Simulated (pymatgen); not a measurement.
# Powder pattern of CuBiSeO

CuBiSeO in the tetragonal space group P4/nmm, a = 3.950 Å and c = 9.068 Å (computed by DFT). The X-ray powder pattern was calculated from the crystal structure from 0° to 20° for X-rays of 0.4959 Å (kinematic theory, neutral, spherical atoms, B factors of 0.5 to 1.1 Å²). Only the 25 strongest lines are included.

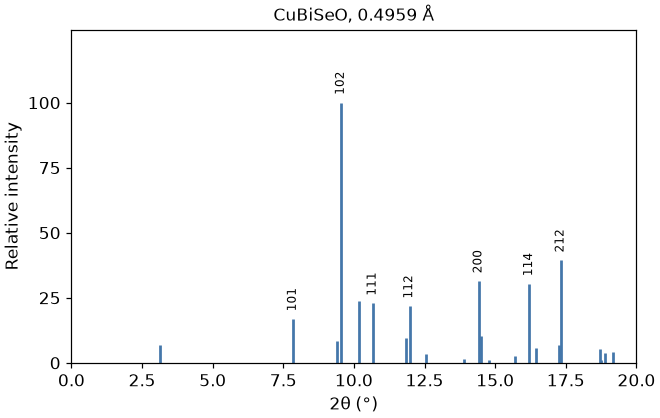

The strongest line is (102) at 2θ = 9.55°, which by Bragg's law belongs to a spacing of 2.978 Å. The next strongest, (212) at 17.33°, reaches 39 % of it. The lines (001), (003), (004) and (006) are orders of reflection by the same planes, stacked along the long c axis. Towards low angles the pattern ends with (001) at 3.13°, from planes 9.068 Å apart.

The nine strongest lines:

| 2θ (°) | d (Å) | hkl | planes | relative intensity |
| --- | --- | --- | --- | --- |
| 7.85 | 3.621 | 101 | 8 | 17 |
| 9.55 | 2.978 | 102 | 8 | 100 |
| 10.19 | 2.793 | 110 | 4 | 24 |
| 10.66 | 2.669 | 111 | 8 | 23 |
| 11.97 | 2.378 | 112 | 8 | 22 |
| 14.43 | 1.975 | 200 | 4 | 31 |
| 14.49 | 1.966 | 104 | 8 | 10 |
| 16.20 | 1.760 | 114 | 8 | 30 |
| 17.33 | 1.646 | 212 | 16 | 39 |

Run time: 1.3 s on 1 thread of Arm Neoverse V2, shared host (pymatgen, X-ray powder pattern, CuBiSeO).
